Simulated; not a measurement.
**Mo2N: under pressure**

This session takes Mo2N and sets out to follow cell and modes under pressure.

Program: an electronic-structure code. Level of theory: DFT PBE, scalar-relativistic, plane waves, PAW. These are calculated values, not measurements.

2 further runs of the same task are left out: 2 set aside as unsound or not needed. Runs told in other sessions of the task aren't counted.

## (1) The system as given

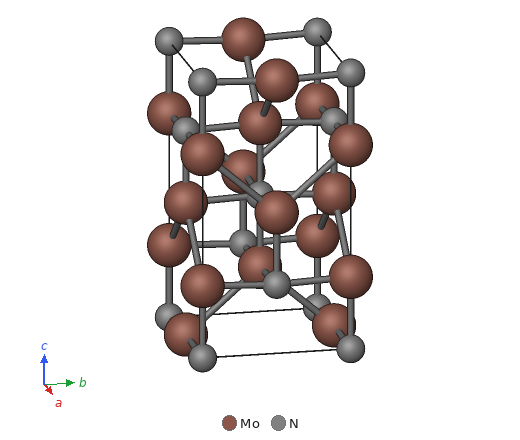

The starting structure, seen slightly off an axis (molybdenum brown, nitrogen grey). Atoms on the faces are drawn again on the opposite ones. The cell drawn here is the conventional one.

Coordinates:

```xyz
6
Lattice="-2.1273 2.1273 4.0175 2.1273 -2.1273 4.0175 2.1273 2.1273 -4.0175" Properties=species:S:1:pos:R:3 pbc="T T T"
Mo    0.0000    0.0000    2.0960
Mo    2.1273    0.0000    0.0873
Mo    2.1273    0.0000    3.9303
Mo    0.0000    0.0000    5.9390
N     0.0000    0.0000    0.0000
N     0.0000    2.1273    2.0088
```

This cell was relaxed beforehand with the same method: volume 12.12 Å³/atom, gap on the mesh none (metal).

## (2) Relaxing at 2 GPa

What is minimised here is the enthalpy; the energy can go up as the cell is squeezed.

input.yaml reads:

```yaml
crystal:
  lattice:
    - [-2.1272582622, 2.1272582622, 4.0175481257]
    - [2.1272582622, -2.1272582622, 4.0175481257]
    - [2.1272582622, 2.1272582622, -4.0175481257]
  atoms:
    - { symbol: Mo, position: [0.2608617229, 0.2608617229, 0.0] }
    - { symbol: Mo, position: [0.0108617229, 0.5108617229, 0.5] }
    - { symbol: Mo, position: [0.4891382771, 0.9891382771, 0.5] }
    - { symbol: Mo, position: [0.7391382771, 0.7391382771, 0.0] }
    - { symbol: "N", position: [0.0, 0.0, 0.0] }
    - { symbol: "N", position: [0.75, 0.25, 0.5] }
basis:
  ecutwfc: 420
kpoints:
  mp_grid: { grid: [12, 12, 12] }
hamiltonian:
  xc: pbe
scf:
  occupations: { method: fermi_dirac, width: 0.15 }
output:
  forces: true
  stress: true
  eigenvalues: true
relax:
  adjacent_minimum: "off"
  f_tol: 0.001
  max_steps: 60
  cell: { stress_tol: 0.02, p_target: 2.0 }
```

The run is started by

```
> dft run input.yaml --threads 2 --pin off --max-ram 7168MiB --backend cpu --events-out ev --progress --plain --runs-dir out
```

Standard output:

```text
Warning: RAYON_NUM_THREADS=2 ignored (pool sized by the plan → 2); use --threads N
band count auto-derived: 41 (N_el = 66.0; filled up to band 33; 40 by the electrons, moments and atoms)
Engine: dft, aarch64-unknown-linux-gnu
Pseudopotentials: kind: paw
Pseudopotential: Mo, paw, valence charge 14, recommended cutoff 420 eV (normal), Mo.paw
Pseudopotential: N, paw, valence charge 5, recommended cutoff 420 eV (normal), N.paw
Functional definition: PBE
  parameter kappa = 0.804
  parameter beta = 0.06672455060314922
  exchange = pbe_x(kappa = kappa, mu = beta*pi^2/3)
  correlation = pbe_c(beta = beta)
Crystal: 6 atoms, lattice volume = 72.721 Å³
Basis set: ecut = 420 eV, 1405 PW (Γ), exchange–correlation on 72×72×72 points (8 copies of the dense FFT grid, shifted against one another)
Bands: 41, of which v1, the nominal top of the filled ones, is band 33 counted from 1 (32 counted from 0)
Symmetry: 16 space group operations
Space group: I41/amd (ITA 141), of the structure as read, at distance tolerance 4.2e-5 Å
k-points: 163 of 1728
Non-local potential: Mo, projectors of the file, l = 0: 3, l = 1: 2, l = 2: 2, l = 3: 1
Non-local potential: N, projectors of the file, l = 0: 2, l = 1: 2, l = 2: 1
PAW form: soft (Blöchl's): semilocal exchange-correlation on the pseudo side does not see the compensation charge
PAW one-centre angular grid: Mo, 590 points (default); XC on 64 Gauss nodes
PAW one-centre angular grid: N, 110 points (default); XC on 64 Gauss nodes
Initial density: superposition of atomic densities (neutral atoms: chi_scale 0, normalization atom), corrected by the library's trained network
Initial wavefunctions: pseudopotential atomic-orbital guess
Functional: x = pbe(κ = 0.804, μ = 0.2195149727645171), c = pbe(β = 0.06672455060314922)
SCF iter   1: F=—  HF=-20593.860981 eV  |F-HF|=—  |Δ(HF+E_count)|=         —  Δρ=4.61e-3  dr2=6.26e-3  ethr=1.77e-3  ⟨swp⟩=5.1  Hψ=24506  notcnv=0
preconditioner: auto → Kerker (q_TF=auto, 2.685 Å⁻¹)  [metal: Δε(μ)=0.004 eV  Ē_g=7.148 eV  σ=0.150 eV  W_gap=0.01  n_scr=22 (ndim 8)  ℏωp=25.4 eV  f_vac=0.000  D(μ)=4.03/eV (n_scr^D=36)]
SCF iter   2: F=—  HF=-20593.863188 eV  |F-HF|=—  |Δ(HF+E_count)|=   2.21e-3  Δρ=2.57e-3  dr2=1.71e-3  ethr=9.49e-6  ⟨swp⟩=2.1  Hψ=10686  notcnv=0
SCF iter   3: F=—  HF=-20593.864266 eV  |F-HF|=—  |Δ(HF+E_count)|=   1.08e-3  Δρ=3.85e-4  dr2=7.46e-5  ethr=2.59e-6  ⟨swp⟩=2.9  Hψ=10658  notcnv=0
SCF iter   4: F=—  HF=-20593.864271 eV  |F-HF|=—  |Δ(HF+E_count)|=   4.67e-6  Δρ=8.32e-5  dr2=3.30e-6  ethr=1.13e-7  ⟨swp⟩=2.4  Hψ=10596  notcnv=0
iter 5 did not close the SCF: its close was put off for the readings that it lacked (scf_convergence_deferred on its scf_iter line)
SCF iter   5: F=-20593.864272 eV  HF=-20593.864272 eV  |F-HF|=1.26e-8  |Δ(HF+E_count)|=   6.54e-7  Δρ=1.16e-5  dr2=5.64e-8  ethr=5.00e-9  ⟨swp⟩=2.5  Hψ=9984  notcnv=0
SCF iter   6: F=-20593.864272 eV  HF=-20593.864272 eV  |F-HF|=2.22e-10  |Δ(HF+E_count)|=   2.43e-8  Δρ=1.76e-6  dr2=1.23e-9  ethr=8.55e-11  ⟨swp⟩=2.0  Hψ=22857  notcnv=0
SCF 1 converged in 6 iterations: F = -20593.864272 eV  dr2 = 1.23e-9
relax step   1: F+E_penalty+E_count = -20593.86427161 eV  Δ(F+E_penalty+E_count) = +0.000e0 eV  max|allowed force component| = 9.249e-6 eV/Å  Δτ_max = 0.0000 Å  P = +0.003 GPa  Ω = 72.721 Å³  (6 SCF iters, dr2 threshold 1.00e-7 eV, accepted)
Crystal: 6 atoms, lattice volume = 71.774 Å³
Basis set: ecut = 420 eV, 1389 PW (Γ), exchange–correlation on 72×72×72 points (8 copies of the dense FFT grid, shifted against one another)
Initial density: handed on by an earlier stage of this run
Initial wavefunctions: those handed on with the density
iter 1 solved again at ethr=4.54e-6 eV; its pass at ethr=3.10e-3 eV (dr2=3.00e-3 eV) is discarded
SCF iter   1: F=—  HF=-20593.854489 eV  |F-HF|=—  |Δ(HF+E_count)|=         —  Δρ=2.48e-3  dr2=3.00e-3  ethr=4.54e-6  ⟨swp⟩=1.3  Hψ=31453  notcnv=0
preconditioner: auto → Kerker (q_TF=auto, 2.690 Å⁻¹)  [metal: Δε(μ)=0.004 eV  Ē_g=7.237 eV  σ=0.150 eV  W_gap=0.01  n_scr=22 (ndim 8)  ℏωp=25.6 eV  f_vac=0.000  D(μ)=3.99/eV (n_scr^D=36)]
SCF iter   2: F=—  HF=-20593.854125 eV  |F-HF|=—  |Δ(HF+E_count)|=   3.64e-4  Δρ=1.25e-3  dr2=6.47e-4  ethr=4.54e-6  ⟨swp⟩=2.0  Hψ=7550  notcnv=0
SCF iter   3: F=—  HF=-20593.854086 eV  |F-HF|=—  |Δ(HF+E_count)|=   3.90e-5  Δρ=2.62e-4  dr2=2.74e-5  ethr=9.80e-7  ⟨swp⟩=2.1  Hψ=8310  notcnv=0
SCF iter   4: F=—  HF=-20593.854089 eV  |F-HF|=—  |Δ(HF+E_count)|=   2.38e-6  Δρ=3.19e-5  dr2=6.88e-7  ethr=4.15e-8  ⟨swp⟩=2.7  Hψ=11042  notcnv=0
iter 5 did not close the SCF: its close was put off for the readings that it lacked (scf_convergence_deferred on its scf_iter line)
SCF iter   5: F=-20593.854089 eV  HF=-20593.854089 eV  |F-HF|=2.23e-8  |Δ(HF+E_count)|=   7.73e-8  Δρ=5.74e-6  dr2=3.64e-8  ethr=1.04e-9  ⟨swp⟩=2.1  Hψ=8892  notcnv=0
SCF iter   6: F=-20593.854089 eV  HF=-20593.854089 eV  |F-HF|=9.39e-10  |Δ(HF+E_count)|=   1.02e-8  Δρ=1.44e-6  dr2=1.93e-9  ethr=5.52e-11  ⟨swp⟩=1.4  Hψ=20025  notcnv=0
SCF 2 converged in 6 iterations: F = -20593.854089 eV  dr2 = 1.93e-9
relax step   2: F+E_penalty+E_count = -20593.85408856 eV  Δ(F+E_penalty+E_count) = +1.018e-2 eV  max|allowed force component| = 4.703e-2 eV/Å  Δτ_max = 0.0093 Å  P = +3.804 GPa  Ω = 71.774 Å³  energy of the carried Pulay correction = +1.679e-3 eV  (6 SCF iters, dr2 threshold 6.00e-7 eV, rejected (line search))
Crystal: 6 atoms, lattice volume = 72.247 Å³
iter 1 solved again at ethr=1.30e-6 eV; its pass at ethr=3.10e-3 eV (dr2=8.57e-4 eV) is discarded
SCF iter   1: F=—  HF=-20593.862312 eV  |F-HF|=—  |Δ(HF+E_count)|=         —  Δρ=1.31e-3  dr2=7.69e-4  ethr=1.30e-6  ⟨swp⟩=3.0  Hψ=31061  notcnv=0
preconditioner: auto → Kerker (q_TF=auto, 2.687 Å⁻¹)  [metal: Δε(μ)=0.004 eV  Ē_g=7.190 eV  σ=0.150 eV  W_gap=0.01  n_scr=22 (ndim 8)  ℏωp=25.5 eV  f_vac=0.000  D(μ)=4.01/eV (n_scr^D=36)]
SCF iter   2: F=—  HF=-20593.862236 eV  |F-HF|=—  |Δ(HF+E_count)|=   7.65e-5  Δρ=6.88e-4  dr2=1.77e-4  ethr=1.16e-6  ⟨swp⟩=2.0  Hψ=7477  notcnv=0
SCF iter   3: F=—  HF=-20593.862231 eV  |F-HF|=—  |Δ(HF+E_count)|=   5.17e-6  Δρ=1.39e-4  dr2=8.36e-6  ethr=2.68e-7  ⟨swp⟩=2.0  Hψ=7494  notcnv=0
SCF iter   4: F=—  HF=-20593.862227 eV  |F-HF|=—  |Δ(HF+E_count)|=   3.46e-6  Δρ=1.83e-5  dr2=2.48e-7  ethr=1.27e-8  ⟨swp⟩=2.5  Hψ=9326  notcnv=0
SCF iter   5: F=—  HF=-20593.862228 eV  |F-HF|=—  |Δ(HF+E_count)|=   1.06e-6  Δρ=3.90e-6  dr2=1.50e-8  ethr=3.76e-10  ⟨swp⟩=2.0  Hψ=8687  notcnv=0
SCF iter   6: F=—  HF=-20593.862228 eV  |F-HF|=—  |Δ(HF+E_count)|=   4.69e-9  Δρ=9.99e-7  dr2=9.53e-10  ethr=2.28e-11  ⟨swp⟩=2.0  Hψ=8587  notcnv=0
SCF iter   7: F=—  HF=-20593.862228 eV  |F-HF|=—  |Δ(HF+E_count)|=  1.53e-10  Δρ=1.65e-7  dr2=1.37e-11  ethr=1.44e-12  ⟨swp⟩=2.0  Hψ=9548  notcnv=0
SCF iter   8: F=-20593.862228 eV  HF=-20593.862228 eV  |F-HF|=1.09e-11  |Δ(HF+E_count)|=    0.00e0  Δρ=2.85e-8  dr2=3.67e-13  ethr=1.00e-12  ⟨swp⟩=5.0  Hψ=26562  notcnv=0
SCF 3 converged in 8 iterations: F = -20593.862228 eV  dr2 = 3.67e-13
relax step   3: F+E_penalty+E_count = -20593.86222819 eV  Δ(F+E_penalty+E_count) = +2.043e-3 eV  max|allowed force component| = 1.186e-2 eV/Å  Δτ_max = 0.0037 Å  P = +1.907 GPa  Ω = 72.247 Å³  energy of the carried Pulay correction = +8.396e-4 eV  (8 SCF iters, accepted)
Crystal: 6 atoms, lattice volume = 72.229 Å³
iter 1 solved again at ethr=7.75e-8 eV; its pass at ethr=3.10e-3 eV (dr2=5.11e-5 eV) is discarded
SCF iter   1: F=—  HF=-20593.862039 eV  |F-HF|=—  |Δ(HF+E_count)|=         —  Δρ=3.45e-4  dr2=4.37e-5  ethr=7.75e-8  ⟨swp⟩=2.3  Hψ=30276  notcnv=0
preconditioner: auto → Kerker (q_TF=auto, 2.688 Å⁻¹)  [metal: Δε(μ)=0.003 eV  Ē_g=7.199 eV  σ=0.150 eV  W_gap=0.00  n_scr=22 (ndim 8)  ℏωp=25.5 eV  f_vac=0.000  D(μ)=4.01/eV (n_scr^D=36)]
SCF iter   2: F=—  HF=-20593.862037 eV  |F-HF|=—  |Δ(HF+E_count)|=   2.61e-6  Δρ=1.88e-4  dr2=1.13e-5  ethr=6.61e-8  ⟨swp⟩=2.0  Hψ=7205  notcnv=0
SCF iter   3: F=—  HF=-20593.862033 eV  |F-HF|=—  |Δ(HF+E_count)|=   3.67e-6  Δρ=3.36e-5  dr2=5.30e-7  ethr=1.72e-8  ⟨swp⟩=1.9  Hψ=7368  notcnv=0
iter 4 did not close the SCF: its close was put off for the readings that it lacked (scf_convergence_deferred on its scf_iter line)
SCF iter   4: F=-20593.862033 eV  HF=-20593.862033 eV  |F-HF|=4.73e-10  |Δ(HF+E_count)|=   3.74e-8  Δρ=5.67e-6  dr2=1.21e-8  ethr=8.03e-10  ⟨swp⟩=2.4  Hψ=8729  notcnv=0
iter 5 did not close the SCF: its close was put off for the readings that it lacked (scf_convergence_deferred on its scf_iter line)
SCF iter   5: F=-20593.862033 eV  HF=-20593.862033 eV  |F-HF|=2.98e-10  |Δ(HF+E_count)|=  9.46e-10  Δρ=8.65e-7  dr2=5.46e-10  ethr=1.83e-11  ⟨swp⟩=2.3  Hψ=10687  notcnv=0
SCF iter   6: F=-20593.862033 eV  HF=-20593.862033 eV  |F-HF|=2.55e-11  |Δ(HF+E_count)|=  1.06e-10  Δρ=2.13e-7  dr2=5.51e-11  ethr=1.00e-12  ⟨swp⟩=1.1  Hψ=19082  notcnv=0
SCF 4 converged in 6 iterations: F = -20593.862033 eV  dr2 = 5.51e-11
relax step   4: F+E_penalty+E_count = -20593.86203297 eV  Δ(F+E_penalty+E_count) = +1.952e-4 eV  max|allowed force component| = 1.047e-2 eV/Å  Δτ_max = 0.0019 Å  P = +2.064 GPa  Ω = 72.229 Å³  energy of the carried Pulay correction = +8.746e-4 eV  (6 SCF iters, dr2 threshold 4.35e-8 eV, rejected (line search))
Crystal: 6 atoms, lattice volume = 72.234 Å³
iter 1 solved again at ethr=2.41e-8 eV; its pass at ethr=3.10e-3 eV (dr2=1.59e-5 eV) is discarded
SCF iter   1: F=—  HF=-20593.862112 eV  |F-HF|=—  |Δ(HF+E_count)|=         —  Δρ=1.97e-4  dr2=1.36e-5  ethr=2.41e-8  ⟨swp⟩=2.8  Hψ=30680  notcnv=0
preconditioner: auto → Kerker (q_TF=auto, 2.688 Å⁻¹)  [metal: Δε(μ)=0.004 eV  Ē_g=7.196 eV  σ=0.150 eV  W_gap=0.01  n_scr=22 (ndim 8)  ℏωp=25.5 eV  f_vac=0.000  D(μ)=4.01/eV (n_scr^D=36)]
SCF iter   2: F=—  HF=-20593.862112 eV  |F-HF|=—  |Δ(HF+E_count)|=   4.69e-7  Δρ=1.10e-4  dr2=3.78e-6  ethr=2.05e-8  ⟨swp⟩=1.7  Hψ=6824  notcnv=0
SCF iter   3: F=—  HF=-20593.862108 eV  |F-HF|=—  |Δ(HF+E_count)|=   3.64e-6  Δρ=2.01e-5  dr2=2.18e-7  ethr=5.73e-9  ⟨swp⟩=1.0  Hψ=6683  notcnv=0
SCF iter   4: F=—  HF=-20593.862108 eV  |F-HF|=—  |Δ(HF+E_count)|=   2.37e-8  Δρ=4.09e-6  dr2=6.26e-9  ethr=3.30e-10  ⟨swp⟩=2.0  Hψ=8588  notcnv=0
SCF iter   5: F=—  HF=-20593.862108 eV  |F-HF|=—  |Δ(HF+E_count)|=  5.38e-10  Δρ=7.00e-7  dr2=3.00e-10  ethr=9.49e-12  ⟨swp⟩=2.2  Hψ=10142  notcnv=0
SCF iter   6: F=—  HF=-20593.862108 eV  |F-HF|=—  |Δ(HF+E_count)|=  7.64e-11  Δρ=1.64e-7  dr2=3.26e-11  ethr=1.00e-12  ⟨swp⟩=2.6  Hψ=11490  notcnv=0
SCF iter   7: F=-20593.862108 eV  HF=-20593.862108 eV  |F-HF|=0.00e0  |Δ(HF+E_count)|=  1.09e-11  Δρ=4.39e-8  dr2=1.73e-12  ethr=1.00e-12  ⟨swp⟩=5.0  Hψ=26756  notcnv=0
SCF 5 converged in 7 iterations: F = -20593.862108 eV  dr2 = 1.73e-12
relax step   5: F+E_penalty+E_count = -20593.86210833 eV  Δ(F+E_penalty+E_count) = +1.199e-4 eV  max|allowed force component| = 1.956e-4 eV/Å  Δτ_max = 0.0008 Å  P = +2.000 GPa  Ω = 72.234 Å³  energy of the carried Pulay correction = +8.641e-4 eV  (7 SCF iters, accepted)
Initial wavefunctions: pseudopotential atomic-orbital guess (no wavefunctions were taken with the density)
iter 1 solved again at ethr=2.80e-8 eV; its pass at ethr=3.10e-3 eV (dr2=1.84e-5 eV) is discarded
SCF iter   1: F=—  HF=-20593.861256 eV  |F-HF|=—  |Δ(HF+E_count)|=         —  Δρ=3.20e-5  dr2=1.24e-7  ethr=2.80e-8  ⟨swp⟩=3.1  Hψ=42825  notcnv=0
SCF iter   2: F=—  HF=-20593.861254 eV  |F-HF|=—  |Δ(HF+E_count)|=   2.38e-6  Δρ=1.63e-5  dr2=2.43e-8  ethr=1.88e-10  ⟨swp⟩=2.0  Hψ=9223  notcnv=0
SCF iter   3: F=—  HF=-20593.861254 eV  |F-HF|=—  |Δ(HF+E_count)|=   4.32e-8  Δρ=2.61e-6  dr2=1.06e-9  ethr=3.68e-11  ⟨swp⟩=2.5  Hψ=11251  notcnv=0
iter 4 did not close the SCF: its close was put off for the readings that it lacked (scf_convergence_deferred on its scf_iter line)
SCF iter   4: F=-20593.861254 eV  HF=-20593.861254 eV  |F-HF|=3.64e-12  |Δ(HF+E_count)|=   1.14e-9  Δρ=1.28e-7  dr2=8.11e-12  ethr=1.61e-12  ⟨swp⟩=2.0  Hψ=8662  notcnv=0
iter 5 did not close the SCF: its close was put off for the readings that it lacked (scf_convergence_deferred on its scf_iter line)
SCF iter   5: F=-20593.861254 eV  HF=-20593.861254 eV  |F-HF|=1.09e-11  |Δ(HF+E_count)|=  3.64e-12  Δρ=3.33e-8  dr2=7.67e-13  ethr=1.00e-12  ⟨swp⟩=1.0  Hψ=6683  notcnv=0
iter 6 did not close the SCF: its close was put off for the readings that it lacked (scf_convergence_deferred on its scf_iter line)
SCF iter   6: F=-20593.861254 eV  HF=-20593.861254 eV  |F-HF|=3.64e-12  |Δ(HF+E_count)|=  3.64e-12  Δρ=6.79e-9  dr2=5.86e-14  ethr=1.00e-12  ⟨swp⟩=1.0  Hψ=6683  notcnv=0
iter 7 did not close the SCF: its close was put off for the readings that it lacked (scf_convergence_deferred on its scf_iter line)
SCF iter   7: F=-20593.861254 eV  HF=-20593.861254 eV  |F-HF|=3.64e-12  |Δ(HF+E_count)|=  3.64e-12  Δρ=2.05e-9  dr2=1.70e-15  ethr=1.00e-12  ⟨swp⟩=1.0  Hψ=6683  notcnv=0
SCF iter   8: F=-20593.861254 eV  HF=-20593.861254 eV  |F-HF|=7.28e-12  |Δ(HF+E_count)|=  3.64e-12  Δρ=5.19e-10  dr2=2.34e-16  ethr=1.00e-12  ⟨swp⟩=2.0  Hψ=16493  notcnv=0
SCF 6 converged in 8 iterations: F = -20593.861254 eV  dr2 = 2.34e-16
relax step   6: F+E_penalty+E_count = -20593.86125378 eV  Δ(F+E_penalty+E_count) = +8.546e-4 eV  max|allowed force component| = 1.939e-4 eV/Å  Δτ_max = 0.0000 Å  P = +1.985 GPa  Ω = 72.234 Å³  stress off target by 1.93e-2 GPa  SCF on the basis re-selected at this cell (its energy is not comparable with the rows above)  (8 SCF iters)
basis re-selected at this cell: Δ(F+E_penalty+E_count) = +8.546e-4 eV, ΔP = -0.015 GPa vs the last step (what re-selecting the basis moved, of the pressure what is left beyond the Pulay correction that the steps carried, after the strain that the cell walked since its last selection, with what the two solves' SCF thresholds leave and, on support functions, any second-order correction that the steps lacked; it is no measure of the basis error at this ecutwfc). This SCF's stress stands 1.93e-2 GPa from its target on what of the cell is left free (relax.cell.stress_tol is 2.00e-2 GPa) and its largest allowed force component is 1.94e-4 eV/Å (relax.f_tol is 1.00e-3 eV/Å): within both
SCF converged after 8 iterations
Free energy (F): -20593.861254 eV
Harris-Foulkes:  -20593.861254 eV  (|F-HF|=7.28e-12)
Internal energy: -20593.567209 eV  (E = F + TS)
E sigma→0 (E₀):  -20593.714231 eV
Entropy (-TS):   -0.294045 eV (-49.007 meV/atom)
Fermi energy:    20.896606 eV
--- Per-component energies (eV) ---
  E_band       = -162.359296
  E_kinetic    = 2031.577124
  E_local      = -3410.946479  (includes V_loc(G=0)·N_el)
  E_nonlocal   = 661.091077
  E_hartree    = 1120.140804
  E_xc         = -855.808339
  E_vxc        = -1071.370085  (∫ρ·V_xc dr)
  E_paw        = -13059.099129  (= ΣΔE_a)
  E_vpaw       = -612.992967  (= ΣTr[D̂ρ^β])
  E_aug_tail   = 0.000424  (compensation charges beyond the density's cutoff)
  E_ewald      = -7080.522692
  E_smearing   = -0.294045  (= −TS)
  E_closure    = -0.000000  (closes the sum)
  Σ components = -20593.861254   (vs F -20593.861254, Δ=0.00e0)
--- Forces (eV/Å), atoms counted from 1 ---
  atom   1  Mo     0.00000000    -0.00000000    -0.00019391
  atom   2  Mo    -0.00000000    -0.00000000    -0.00019391
  atom   3  Mo     0.00000000    -0.00000000     0.00019391
  atom   4  Mo     0.00000000    -0.00000000     0.00019391
  atom   5  N      0.00000000    -0.00000000     0.00000000
  atom   6  N      0.00000000     0.00000000     0.00000000
  max |Σ_I F_I| component: 1.69e-17 eV/Å
--- Stress (GPa, compression-positive) ---
        1.986584       0.000000       0.000000
        0.000000       1.986584      -0.000000
       -0.000000       0.000000       1.980696
  P = ⅓ Tr σ = 1.9846 GPa (19.846 kbar)
--- Band table (eV; the first three rows and the last of 163) ---
  k-point 0: bands = ["-40.8410", "-40.6555", "-40.6455", "-40.6136", "-15.3591", "-15.1185", "-15.1185", "-15.1180", "-15.1180", "-14.8760", "-14.8595", "-14.7204", "-14.7204", "-14.4596", "-14.2729", "-14.2729", "3.4078", "3.9766", "14.0436", "15.0329", "15.0329", "15.3453", "15.4795", "15.6156", "15.6156", "15.7678", "16.4180", "18.7824", "18.7824", "19.4785", "19.9961", "19.9961", "20.3374", "20.3374", "20.5701", "21.2364", "22.6309", "23.2677", "23.3803", "23.4369", "23.7234"]
  k-point 1: bands = ["-40.8346", "-40.6579", "-40.6482", "-40.6149", "-15.3441", "-15.1727", "-15.1643", "-15.0961", "-15.0908", "-14.8699", "-14.8377", "-14.7047", "-14.6941", "-14.4721", "-14.3023", "-14.2744", "3.5012", "4.0524", "13.9677", "14.6116", "14.7880", "15.3686", "15.4455", "15.4811", "15.6392", "16.0562", "16.5409", "18.7105", "18.8546", "19.2626", "19.5720", "20.1212", "20.1944", "20.3400", "21.1863", "21.4859", "22.6352", "22.9979", "23.1987", "23.2933", "23.6296"]
  k-point 2: bands = ["-40.8165", "-40.6643", "-40.6557", "-40.6192", "-15.2988", "-15.2784", "-15.2627", "-15.0365", "-15.0182", "-14.9170", "-14.7870", "-14.6596", "-14.6285", "-14.5083", "-14.3726", "-14.2788", "3.7647", "4.2644", "13.7484", "13.9359", "14.3392", "14.7849", "15.0256", "15.3720", "16.0068", "16.5083", "17.0010", "18.5384", "19.0324", "19.0678", "19.1206", "19.7705", "20.4275", "20.6862", "21.7127", "21.8829", "21.9071", "22.6662", "23.1573", "23.3737", "23.8623"]
  k-point 162: bands = ["-40.7337", "-40.7337", "-40.6451", "-40.6451", "-15.3728", "-15.3728", "-14.9592", "-14.9592", "-14.9209", "-14.9209", "-14.8254", "-14.8254", "-14.5815", "-14.5815", "-14.3458", "-14.3458", "3.7464", "3.7464", "14.3878", "14.3878", "15.2053", "15.2053", "15.9622", "15.9622", "15.9879", "15.9879", "16.8955", "16.8955", "17.2773", "17.2773", "20.8640", "20.8640", "21.0432", "21.0432", "21.5020", "21.5020", "22.6429", "22.6429", "23.3847", "23.3847", "23.9951"]
--- Relaxed structure (5 steps of the walk, 3 accepted, 1 SCFs on fresh bases) ---
  F+E_penalty+E_count = -20593.86125378 eV   max|allowed force component| = 1.939e-4 eV/Å   (the final SCF, on the basis selected at the relaxed cell)
  cell:  # Å, volume = 72.2335 Å³
    - [-2.1233658667763082, 2.1233658667763082, 4.005244654460182]
    - [2.1233658667763082, -2.1233658667763082, 4.005244654460182]
    - [2.1233658667763082, 2.1233658667763082, -4.005244654460182]
  atoms:
    - { symbol: Mo, position: [0.2612230431223816, 0.2612230431223816, 4.52116581369127e-36] }
    - { symbol: Mo, position: [0.011223043122381588, 0.5112230431223815, 0.5] }
    - { symbol: Mo, position: [0.48877695687761846, 0.9887769568776186, 0.49999999999999994] }
    - { symbol: Mo, position: [0.7387769568776184, 0.7387769568776184, -1.7887470566984026e-36] }
    - { symbol: N, position: [-8.995554324538823e-21, -8.995554324538823e-21, -1.134644427796093e-36] }
    - { symbol: N, position: [0.75, 0.25, 0.5] }
```

Wall time 96 s (2 threads of Arm Neoverse V1, shared host); peak memory 0.62 GiB.

Step by step:

| step | energy from step 1 (eV/cell) | largest force component (eV/Å) | pressure (GPa) | volume (Å³) |
| --- | --- | --- | --- | --- |
| 1 | 0.0000 | 0.0000 | 0.00 | 72.72 |
| 2 | 0.0102 | 0.0470 | 3.80 | 71.77 |
| 3 | 0.0020 | 0.0119 | 1.91 | 72.25 |
| 4 | 0.0022 | 0.0105 | 2.06 | 72.23 |
| 5 | 0.0022 | 0.0002 | 2.00 | 72.23 |
| 6 | 0.0030 | 0.0002 | 1.98 | 72.23 |

Step 1 is the start. Step 6 repeats the geometry before it on a plane-wave basis chosen anew for that cell, so its energy need not be comparable with the rows above. Steps 2, 4 were tried and not accepted.

Lengths and angles in the start's conventional setting:

«Before» is this run's own start.

|  | before | after | change |
| --- | --- | --- | --- |
| a (Å) | 4.255 | 4.247 | -0.2 % |
| b (Å) | 4.255 | 4.247 | -0.2 % |
| c (Å) | 8.035 | 8.010 | -0.3 % |
| volume (Å³/atom) | 12.12 | 12.04 | -0.7 % |
| shortest distance (Å) | 2.096 | 2.093 | -0.2 % |
| space group (0.01 Å) | I4_1/amd | I4_1/amd | same |

The run keeps the 16 symmetry operations of the start, so it could not have lowered the symmetry.

(Part 1 of 3 ends here.)
